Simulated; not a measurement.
**CH₅AlSSi: single points with varied inputs**

How do the results and run time of CH₅AlSSi respond when the settings are drawn wide?

The runs use an electronic-structure code, Gaussian basis; the settings change from run to run.

### Step 1. The molecule

The structure was relaxed beforehand with PBE0-D4 in a triple-zeta def2 set.

9 atoms, charge 0, spin multiplicity 1.

Atoms are counted from 1 here; the program's logs count them from 0.

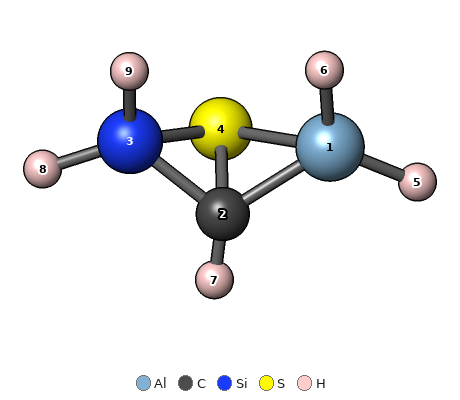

The structure; aluminium light blue, carbon dark grey, silicon blue, sulfur yellow, hydrogen pink; atoms are numbered from 1 in the order of the file.

### Step 2. wB97M-V/aug-cc-pVTZ

Options: charge +1, multiplicity 2, atoms shaken by 0.03 Å, density fitting with def2-universal-jkfit, a point charge of -1.00 e beside it.

Input file in.yaml:

```yaml
crystal:
  periodic: [false, false, false]
  atoms:
    - {symbol: Al, position_ang: [-0.440459, 1.435847, -0.675605]}
    - {symbol: C, position_ang: [0.870754, -0.083447, -0.277199]}
    - {symbol: Si, position_ang: [0.218862, -1.094271, 0.973423]}
    - {symbol: S, position_ang: [-0.707204, -0.973015, -0.898090]}
    - {symbol: H, position_ang: [-0.449447, 2.077915, -2.162418]}
    - {symbol: H, position_ang: [-1.162345, 1.953909, 0.601796]}
    - {symbol: H, position_ang: [1.698332, -0.294639, -0.947088]}
    - {symbol: H, position_ang: [0.802259, -2.445250, 1.215784]}
    - {symbol: H, position_ang: [-0.502031, -0.503669, 2.157123]}
basis:
  gaussian: {orbitals: aug-cc-pVTZ, fitting: {mean_field: def2-universal-jkfit}, point_charges: [{charge: -1.00, position_ang: [5.358, 0.670, 0.749]}]}
total_charge: 1
magnetization: {spin_polarized: true, initial_magnetization: 1}
hamiltonian: {xc: {name: wB97M-V}}
```

Started as:

```console
$ dft run in.yaml --threads 2 --pin off --events-out ev --progress --plain --max-ram 4352MiB
```

Output:

```text
Functional definition: wB97M-V
  name "wB97M-V"
  cite "Mardirossian & Head-Gordon, J. Chem. Phys. 144, 214110 (2016) doi:10.1063/1.4952647"
  cite "Becke, J. Chem. Phys. 107, 8554 (1997) doi:10.1063/1.475007"
  cite "Vydrov & Van Voorhis, J. Chem. Phys. 133, 244103 (2010) doi:10.1063/1.3521275"
  # Of w^i u^j: cxij and so on, Table III.
  parameter omega = 0.3/bohr
  parameter cx = 0.15
  parameter cx01 = 1.007
  parameter cx10 = 0.259
  parameter css00 = 0.443
  parameter css04 = -1.437
  parameter css10 = -4.535
  parameter css20 = -3.390
  parameter css43 = 4.278
  parameter cos00 = 1.000
  parameter cos10 = 1.358
  parameter cos20 = 2.924
  parameter cos21 = -8.812
  parameter cos60 = -1.390
  parameter cos61 = 9.142
  parameter b = 6.0
  parameter c = 0.01
  gx(w, u) = 1 - cx + cx01*u + cx10*w
  gss(w, u) = css00 + css04*u^4 + css10*w + css20*w^2 + css43*w^4*u^3
  gos(w, u) = cos00 + cos10*w + (cos20 + cos21*u)*w^2 + (cos60 + cos61*u)*w^6
  exchange = spin_sum(e_x_unif_sr(omega)*gx(b97_w, b97_u_x)) + cx*exact_x_sr(omega) + exact_x_lr(omega)
  correlation = spin_sum(e_c_pw_mod_same_spin*gss(b97_w, b97_u_same))
      + integral(e_c_pw_mod_opposite_spin*gos(b97_w_opposite, b97_u_opposite)) + vv10(b, c)
549 factors; integrals over basis functions are off by at most 1.1e0 eV
549 factors; integrals over basis functions are off by at most 5.4e-3 eV
mean field evaluation 1: about -26408.9206 eV, gradient 4.4e1 eV
mean field evaluation 2: about -26403.0107 eV, gradient 5.3e1 eV
mean field evaluation 4: about -26420.4647 eV, gradient 5.1e0 eV
mean field evaluation 8: about -26420.6763 eV, gradient 3.6e-1 eV
mean field evaluation 16: about -26420.6941 eV, gradient 1.3e-2 eV
mean field evaluation 32: about -26420.6238 eV, gradient 3.4e0 eV
mean field -26420.69412289 eV, -970.9426004265 hartree, gradient 7.1e-5 eV, S^2 0.755007; 4 other end points of the search recorded, 0 dependent functions left out
reference -26420.69419011 eV, -970.9426028969 hartree; 27, 26 occupied and 284, 285 virtual orbitals, 549 factors
Total energy: -26420.69419011 eV, -970.9426028969 hartree
```

It took 37 s on 2 threads of Intel Xeon 6975P-C, shared host; peak memory 1.3 GiB.

⟨S²⟩ 0.755.

### Step 3. SPW92/6-31G*

Options: charge +1, multiplicity 2, relativity set to scalar, high accuracy.

Input file in.yaml:

```yaml
crystal:
  periodic: [false, false, false]
  atoms:
    - {symbol: Al, position_ang: [-0.448819, 1.390114, -0.694694]}
    - {symbol: C, position_ang: [0.837546, -0.045390, -0.335842]}
    - {symbol: Si, position_ang: [0.186388, -1.105723, 0.988015]}
    - {symbol: S, position_ang: [-0.779128, -1.007963, -0.908792]}
    - {symbol: H, position_ang: [-0.459589, 2.059576, -2.129325]}
    - {symbol: H, position_ang: [-1.224817, 1.952121, 0.569281]}
    - {symbol: H, position_ang: [1.701974, -0.356553, -0.915227]}
    - {symbol: H, position_ang: [0.793061, -2.424016, 1.270006]}
    - {symbol: H, position_ang: [-0.518114, -0.508367, 2.139577]}
basis:
  gaussian: {orbitals: "6-31G*"}
total_charge: 1
magnetization: {spin_polarized: true, initial_magnetization: 1}
hamiltonian: {xc: {name: SPW92}, pseudopotentials: {relativity: scalar}}
accuracy: high
```

Launched as before.

Output:

```text
Functional definition: SPW92
  name "SPW92"
  cite "Dirac, Proc. Camb. Phil. Soc. 26, 376 (1930) doi:10.1017/S0305004100016108"
  cite "Slater, Phys. Rev. 81, 385 (1951) doi:10.1103/PhysRev.81.385"
  cite "Perdew & Wang, Phys. Rev. B 45, 13244 (1992) doi:10.1103/PhysRevB.45.13244"
  exchange = slater_x
  correlation = pw_c
1859 factors; integrals over basis functions are off by at most 3.7e-9 eV
mean field evaluation 1: about -26344.3113 eV, gradient 5.5e1 eV
mean field evaluation 2: about -26270.5089 eV, gradient 9.7e1 eV
mean field evaluation 4: about -26358.7656 eV, gradient 1.5e1 eV
mean field evaluation 8: about -26360.9206 eV, gradient 3.5e0 eV
mean field evaluation 16: about -26361.0623 eV, gradient 6.1e-3 eV
mean field evaluation 32: about -26361.0623 eV, gradient 5.0e-8 eV
mean field -26361.06228647 eV, -968.7511708579 hartree, gradient 5.0e-8 eV, S^2 0.751473; 5 other end points of the search recorded, 0 dependent functions left out
reference -26361.06229088 eV, -968.7511710200 hartree; 27, 26 occupied and 55, 56 virtual orbitals, 1859 factors
Total energy: -26361.06229088 eV, -968.7511710200 hartree
Relativity: scalar
```

Wall time 3 s (2 threads of Intel Xeon 6975P-C, shared host); peak memory 0.29 GiB.

⟨S²⟩ 0.751.

### Step 4. HSE06/x2c-TZVPPall

This run has a point charge of 1.00 e beside it, D3(BJ) with three-body dispersion, relativity set to scalar.

in.yaml, as its differences from that of step 3:

```diff
@@ -13,6 +13,3 @@
 basis:
-  gaussian: {orbitals: "6-31G*"}
-total_charge: 1
-magnetization: {spin_polarized: true, initial_magnetization: 1}
-hamiltonian: {xc: {name: SPW92}, pseudopotentials: {relativity: scalar}}
-accuracy: high
+  gaussian: {orbitals: x2c-TZVPPall, point_charges: [{charge: 1.00, position_ang: [5.908, 0.525, 0.398]}]}
+hamiltonian: {xc: {name: HSE06}, dispersion: d3bjatm, pseudopotentials: {relativity: scalar}}
```

The command is unchanged.

Output:

```text
Functional definition: HSE06
  name "HSE06"
  cite "Heyd, Scuseria & Ernzerhof, J. Chem. Phys. 118, 8207 (2003) doi:10.1063/1.1564060"
  cite "Krukau, Vydrov, Izmaylov & Scuseria, J. Chem. Phys. 125, 224106 (2006) doi:10.1063/1.2404663"
  cite "Heyd & Scuseria, J. Chem. Phys. 120, 7274 (2004) doi:10.1063/1.1668634"
  cite "Ernzerhof & Perdew, J. Chem. Phys. 109, 3313 (1998) doi:10.1063/1.476928"
  cite "Perdew, Burke & Ernzerhof, Phys. Rev. Lett. 77, 3865 (1996) doi:10.1103/PhysRevLett.77.3865"
  parent pbe
  parameter a = 0.25
  parameter omega = 0.11/bohr
  # The whole range is PBE's own exchange, as in plane waves. The composition of these papers is wPBEh.
  exchange = pbe_x - a*pbe_x_sr(omega) + a*exact_x_sr(omega)
  correlation = pbe_c
1370 factors; their error is unknown
117 factors; integrals over basis functions are off by at most 5.8e-7 eV
mean field evaluation 1: about -26467.2680 eV, gradient 5.9e1 eV
mean field evaluation 2: about -26446.0112 eV, gradient 9.7e1 eV
mean field evaluation 4: about -26475.6210 eV, gradient 5.2e0 eV
mean field evaluation 8: about -26475.7418 eV, gradient 2.4e-1 eV
mean field evaluation 16: about -26475.7419 eV, gradient 1.6e-5 eV
mean field -26475.74186625 eV, -972.9655676824 hartree, gradient 1.6e-5 eV, S^2 0.000000; 0 other end points of the search recorded, 0 dependent functions left out
reference -26475.74191580 eV, -972.9655695033 hartree; 27, 27 occupied and 200, 200 virtual orbitals, 1370 factors
Total energy: -26475.92940155 eV, -972.9724594776 hartree
Relativity: scalar
```

It took 2.5 s on 2 threads of Intel Xeon 6975P-C, shared host; peak memory 0.49 GiB.

### Step 5. B3LYP/def2-SVP

Options: multiplicity 3, a point charge of 1.00 e beside it, D3(BJ) dispersion, high accuracy.

in.yaml, as its differences from that of step 4:

```diff
@@ -13,3 +13,6 @@
 basis:
-  gaussian: {orbitals: x2c-TZVPPall, point_charges: [{charge: 1.00, position_ang: [5.908, 0.525, 0.398]}]}
-hamiltonian: {xc: {name: HSE06}, dispersion: d3bjatm, pseudopotentials: {relativity: scalar}}
+  gaussian: {orbitals: def2-SVP, point_charges: [{charge: 1.00, position_ang: [4.831, -0.245, -0.102]}]}
+magnetization: {spin_polarized: true, initial_magnetization: 2}
+hamiltonian: {xc: {name: B3LYP}, dispersion: d3bj}
+accuracy: high
+output: {forces: true}
```

The command is unchanged.

Output:

```text
Functional definition: B3LYP
  name "B3LYP"
  cite "Stephens, Devlin, Chabalowski & Frisch, J. Phys. Chem. 98, 11623 (1994) doi:10.1021/j100096a001"
  cite "Becke, Phys. Rev. A 38, 3098 (1988) doi:10.1103/PhysRevA.38.3098"
  cite "Lee, Yang & Parr, Phys. Rev. B 37, 785 (1988) doi:10.1103/PhysRevB.37.785"
  cite "Vosko, Wilk & Nusair, Can. J. Phys. 58, 1200 (1980) doi:10.1139/p80-159"
  parameter a0 = 0.2
  parameter ax = 0.72
  parameter ac = 0.81
  exchange = (1 - a0 - ax)*slater_x + ax*b88_x + a0*exact_x
  correlation = (1 - ac)*vwn_rpa_c + ac*lyp_c
2032 factors; integrals over basis functions are off by at most 3.7e-9 eV
mean field evaluation 1: about -26405.6680 eV, gradient 4.4e1 eV
mean field evaluation 2: about -26370.0821 eV, gradient 7.7e1 eV
mean field evaluation 4: about -26415.5519 eV, gradient 7.4e0 eV
mean field evaluation 8: about -26416.0927 eV, gradient 8.4e-1 eV
mean field evaluation 16: about -26416.1069 eV, gradient 1.5e-2 eV
mean field evaluation 32: about -26416.1069 eV, gradient 3.6e-5 eV
mean field evaluation 64: about -26415.9385 eV, gradient 1.1e0 eV
mean field -26416.10688179 eV, -970.7740224255 hartree, gradient 5.5e-8 eV, S^2 2.007921; 7 other end points of the search recorded, 0 dependent functions left out
the calculation of the forces begins
reference -26416.10692673 eV, -970.7740240769 hartree; 28, 26 occupied and 65, 67 virtual orbitals, 2032 factors
Total energy: -26416.57672368 eV, -970.7912887963 hartree
Atom 0 at    -0.448819     1.390114    -0.694694 Å, force    -0.621028     1.440290    -0.333292 eV/Å
Atom 1 at     0.837546    -0.045390    -0.335842 Å, force     4.652808     0.736980     2.055576 eV/Å
Atom 2 at     0.186388    -1.105723     0.988015 Å, force    -0.036353     0.236669     0.504185 eV/Å
Atom 3 at    -0.779128    -1.007963    -0.908792 Å, force    -4.694033    -2.947159    -1.773463 eV/Å
Atom 4 at    -0.459589     2.059576    -2.129325 Å, force     0.169925    -0.028233     0.105305 eV/Å
Atom 5 at    -1.224817     1.952121     0.569281 Å, force     0.082246    -0.091214    -0.084481 eV/Å
Atom 6 at     1.701974    -0.356553    -0.915227 Å, force     0.544744     0.730106    -0.559144 eV/Å
Atom 7 at     0.793061    -2.424016     1.270006 Å, force     0.084547    -0.111920     0.032265 eV/Å
Atom 8 at    -0.518114    -0.508367     2.139577 Å, force    -0.030959    -0.019655     0.072983 eV/Å
Dipole moment:    -0.221296    -0.239337     0.259891 e Å
```

Wall time 11 s (2 threads of Intel Xeon 6975P-C, shared host); peak memory 0.52 GiB.

Largest force 5.819 eV/Å, dipole 2.00 D, ⟨S²⟩ 2.008.

### Step 6. PBEsol/aug-cc-pVDZ

This run has D3(BJ) dispersion.

in.yaml, as its differences from that of step 5:

```diff
@@ -13,6 +13,3 @@
 basis:
-  gaussian: {orbitals: def2-SVP, point_charges: [{charge: 1.00, position_ang: [4.831, -0.245, -0.102]}]}
-magnetization: {spin_polarized: true, initial_magnetization: 2}
-hamiltonian: {xc: {name: B3LYP}, dispersion: d3bj}
-accuracy: high
-output: {forces: true}
+  gaussian: {orbitals: aug-cc-pVDZ}
+hamiltonian: {xc: {name: PBEsol}, dispersion: d3bj}
```

The command is unchanged.

Output:

```text
Functional definition: PBEsol
  name "PBEsol"
  cite "Perdew et al., Phys. Rev. Lett. 100, 136406 (2008) doi:10.1103/PhysRevLett.100.136406"
  cite "Perdew, Burke & Ernzerhof, Phys. Rev. Lett. 77, 3865 (1996) doi:10.1103/PhysRevLett.77.3865"
  parent pbesol
  exchange = pbesol_x
  correlation = pbesol_c
1541 factors; their error is unknown
mean field evaluation 1: about -26350.1621 eV, gradient 7.3e1 eV
mean field evaluation 2: about -26274.2468 eV, gradient 1.4e2 eV
mean field evaluation 4: about -26363.2804 eV, gradient 1.4e1 eV
mean field evaluation 8: about -26363.9840 eV, gradient 1.5e-1 eV
mean field evaluation 16: about -26363.9229 eV, gradient 9.4e-5 eV
mean field -26363.92287038 eV, -968.8562953776 hartree, gradient 1.6e-5 eV, S^2 0.000000; 0 other end points of the search recorded, 0 dependent functions left out
reference -26363.92296341 eV, -968.8562987966 hartree; 27, 27 occupied and 122, 122 virtual orbitals, 1541 factors
Total energy: -26364.02920848 eV, -968.8602032308 hartree
```

Wall time 1.6 s (2 threads of Intel Xeon 6975P-C, shared host).

(Part 1 of 2 ends here.)
